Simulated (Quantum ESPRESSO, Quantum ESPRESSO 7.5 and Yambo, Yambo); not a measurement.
## Quasiparticle gap of InSe (GaSe-type monolayer) in Yambo

Wanted: ground state, empty states, screening and self-energy for InSe (GaSe-type monolayer).

Calculated with Quantum ESPRESSO 7.5 and Yambo 5.3.0; PBE and many-body steps on it, plane waves.

**Experimental background.**

- Gap 2.84 ± 0.05 eV: optical, A exciton (c-v at Gamma) from PL; photoluminescence; 300 K; monolayer (exfoliated monolayer) (“Indirect to direct gap crossover in two-dimensional InSe revealed by ARPES”, 2019, arxiv:1901.06943).

Report form: the programs' logs are mostly left out.

## (1) Set-up

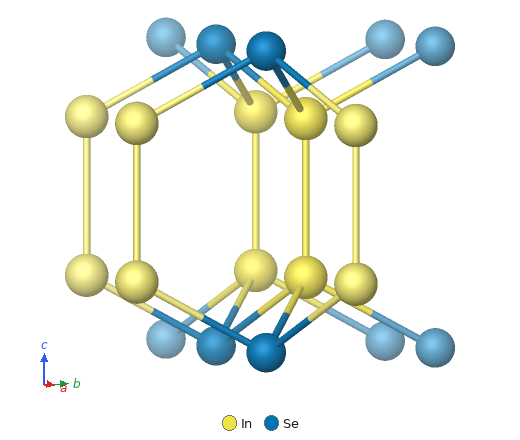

Start, viewed from the side, with the c axis up; indium yellow, selenium blue. 2×1×1 cells are drawn. Some periodic images of atoms are drawn too.

The cell holds 4 atoms: 2 In and 2 Se. Its edges and angles: a = 4.088 Å, b = 4.088 Å, c = 19.000 Å, α = 90.0°, β = 90.0°, γ = 120.0°. Vacuum lies along c.

The structure was relaxed with PBE. The runs that relaxed it are not among those shown.

## (2) Ground state

This step: Quantum ESPRESSO 7.5; DFT, PBE, plane waves, norm-conserving pseudopotentials.

The ground-state density comes first.

Contents of pw.in:

```
&control
  calculation = 'scf'
  prefix = 'x'
  outdir = 'o'
  pseudo_dir = 'pseudo'
/
&system
  ibrav = 0
  nat = 4
  ntyp = 2
  ecutwfc = 104.0
  nbnd = 51
  force_symmorphic = .true.
/
&electrons
  conv_thr = 1e-10
  electron_maxstep = 80
  mixing_beta = 0.5
/
ATOMIC_SPECIES
  In 114.82 In.upf
  Se 78.971 Se.upf
CELL_PARAMETERS angstrom
  4.0881429061 -0.0000000000 0.0000000000
  -2.0440714530 3.5404356110 0.0000000000
  0.0000000000 0.0000000000 19.0000000000
ATOMIC_POSITIONS crystal
  In 0.3333333333 0.6666666667 0.5743530560
  In 0.3333333333 0.6666666667 0.4256469440
  Se 0.6666666667 0.3333333333 0.6413632607
  Se 0.6666666667 0.3333333333 0.3586367393
K_POINTS automatic
  9 9 1 0 0 0
```

Run with:

```bash
$ OMP_NUM_THREADS=1 mpirun -n 4 pw.x -nk 4 -in pw.in > pw.out
```

Wall time 2.3 min (4 MPI ranks of Arm Neoverse V1, shared host); peak memory 1.7 GiB.

Numbers from this step:

```yaml
total_energy: -29265.6003 eV
gap: 1.393 eV
k_of_the_valence_top: 0, 0.1111, 0
k_of_the_conduction_bottom: 0, 0, 0
least_direct_gap: 1.457 eV
```

The gap is indirect, with the least direct gap 0.06 eV higher.

## (3) Empty states on the mesh, 6×6×1 mesh, 123 bands

The sums over transitions need many empty states on a uniform mesh; this step solves for them.

pw.in, as its differences from that of step 2:

```diff
@@ -1,3 +1,3 @@
 &control
-  calculation = 'scf'
+  calculation = 'nscf'
   prefix = 'x'
@@ -11,3 +11,3 @@
   ecutwfc = 104.0
-  nbnd = 51
+  nbnd = 123
   force_symmorphic = .true.
@@ -15,5 +15,6 @@
 &electrons
-  conv_thr = 1e-10
+  conv_thr = 1e-9
   electron_maxstep = 80
-  mixing_beta = 0.5
+  diago_full_acc = .true.
+  diago_thr_init = 5e-6
 /
@@ -32,2 +33,2 @@
 K_POINTS automatic
-  9 9 1 0 0 0
+  6 6 1 0 0 0
```

The job ended after 95 s (4 MPI ranks; peak memory 1.9 GiB).

Numbers from this step:

| Item | Value |
| --- | --- |
| gap | 1.392 eV |
| k of the valence top | 0, 0.1667, 0 |
| k of the conduction bottom | 0, 0, 0 |
| least direct gap | 1.457 eV |
| k points computed | 7 |
| lowest point of the top converged band, above the valence top | 25.54 eV |

On this mesh the gap is 1.392 eV.

## (4) Conversion and set-up

This step: Yambo 5.3.0; conversion and set-up on PBE, plane waves, norm-conserving pseudopotentials.

The states are converted to the many-body program's format and the q mesh is built.

Run with:

```bash
$ (cd o/x.save; p2y > p2y.log; mv SAVE ../..); yambo > setup.log
```

## (5) Screening and self-energy, 6×6×1 mesh, 123 bands, screening to 88.4 eV

G0W0 replaces the xc potential by the self-energy, built once from these orbitals. Only a window of levels is corrected, while the sums run over the empty bands that the input names.

This step: G0W0 on PBE, plane waves, norm-conserving pseudopotentials.

Contents of gw1.in:

```
HF_and_locXC
gw0
dyson
ppa
em1d
rim_cut
rim_w
RandQpts= 3000000
RandGvec= 100 RL
CUTGeo= "slab z"
RandGvecW= 9 RL
EXXRLvcs= 104 Ry
VXCRLvcs= 416 Ry
Chimod= "HARTREE"
% BndsRnXp
 1 | 123 |
%
NGsBlkXp= 6.5 Ry
% LongDrXp
 1 | 1 | 0 |
%
% GbndRnge
 1 | 123 |
%
DysSolver= "n"
ExtendOut
PPAPntXp= 27.21138 eV
% QPkrange
 2 | 2 | 44 | 47 |
 1 | 1 | 44 | 47 |
%
```

Run with:

```bash
$ OMP_NUM_THREADS=2 mpirun -n 2 yambo -F gw1.in -J gw1 -C gw1 > gw1.log
```

Numbers from this step:

```yaml
g0w0_gap_on_the_points_computed: 2.729 eV
starting_gap_on_the_mesh: 1.392 eV
k_of_the_valence_top: 0, 0.1667, 0
k_of_the_conduction_bottom: 0, 0, 0
least_direct_g0w0_gap_on_the_computed_points: 2.816 eV
z_at_the_valence_top: 0.7724
z_at_the_conduction_bottom: 0.7875
```

The gap on the mesh goes from 1.39 eV to 2.73 eV, a correction of +1.34 eV.

Limits: finite bands, cutoff and mesh; no spin-orbit coupling. v1 is the top filled band, c1 the lowest empty one. The levels before and after the correction (eV, zero at the valence-band top of each column):

|  | conduction bottom | valence top |
| --- | --- | --- |
| Kohn-Sham | 1.39 | 0.00 |
| G0W0 | 2.73 | 0.00 |

|  | level | energy (eV) |
| --- | --- | --- |
| Kohn-Sham | Γ v2 | -0.524 |
| Kohn-Sham | Γ v1 | -0.065 |
| Kohn-Sham | Γ c1 | 1.392 |
| Kohn-Sham | Γ c2 | 2.607 |
| Kohn-Sham | (0 0.167 0) v2 | -0.782 |
| Kohn-Sham | (0 0.167 0) v1 | 0.000 |
| Kohn-Sham | (0 0.167 0) c1 | 2.303 |
| Kohn-Sham | (0 0.167 0) c2 | 3.313 |
| G0W0 | Γ v2 | -0.371 |
| G0W0 | Γ v1 | -0.087 |
| G0W0 | Γ c1 | 2.729 |
| G0W0 | Γ c2 | 3.889 |
| G0W0 | (0 0.167 0) v2 | -0.675 |
| G0W0 | (0 0.167 0) v1 | 0.000 |
| G0W0 | (0 0.167 0) c1 | 3.846 |
| G0W0 | (0 0.167 0) c2 | 4.610 |

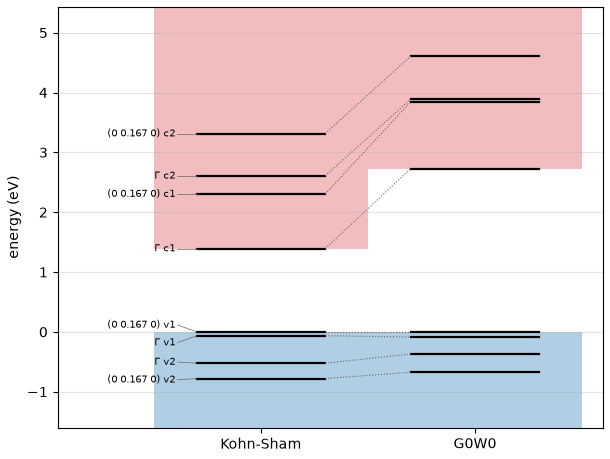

Levels before and after the correction. Shaded: valence and conduction bands.

## (6) Where the time went

Times are wall times on the hardware named with each run, good to a factor of about two.

```
                     step     time  memory (GiB)
             ground state  2.3 min           1.7
 empty states on the mesh     95 s           1.9
```

## (7) What came out

```yaml
pbe_gap: 1.39 eV, indirect
g0w0_gap_on_the_mesh: 2.73 eV
gw_settings: 6×6×1 mesh, 123 bands, screening to 88.4 eV, Godby-Needs plasmon pole
known_limits: not at the basis limit; no spin-orbit coupling
```

**Reading.** G0W0 moves the gap on the mesh from 1.39 eV to 2.73 eV (+1.34 eV), with Z of 0.77 and 0.79 at the edges. Only 2 of the mesh's irreducible points were corrected, so a valley elsewhere could overtake. The dearest step here is «screening and self-energy». Against experiment, by G0W0@PBE: the direct gap of 2.82 eV lies −0.02 eV from the measured 2.84 ± 0.05 eV (exciton, 300 K, 2019). An exciton line or allowed optical edge lies below the quasiparticle gap by the binding energy; a forbidden edge can push the onset above it. The computed sheet is free-standing; a substrate or cover screens it further and lowers both gap and binding, while the exciton line moves little. The calculation has static nuclei and no excitons; a measured gap holds zero-point and thermal motion, which mostly lowers it. Bands and cutoff are finite, so the gap is not at the basis limit. The miss can reach some tenths of an eV and take either sign; the mesh is an error of its own. In the G0W0 run levels were corrected at 2 k points alone, so a gap called «on the mesh» is the least over those, and an edge elsewhere would be missed. The many-body steps are scalar-relativistic: spin-orbit coupling is not in them.

[Paths, hosts, dates, memory and timing lines, banners, echoed tables and standing remarks are left out of the program output.]

[Logs are printed without paths, hosts, clocks, repeated set-up lines and the standing remarks that a program may print on its own settings, such as how far it seeks lower states.]

[Runs of the session that timed out or met a known fault of the program may be left out.]

[Hosts, paths, dates, database ids (printed as entryN), source tags and the programs' standing remarks are cut or masked in the printed files.]
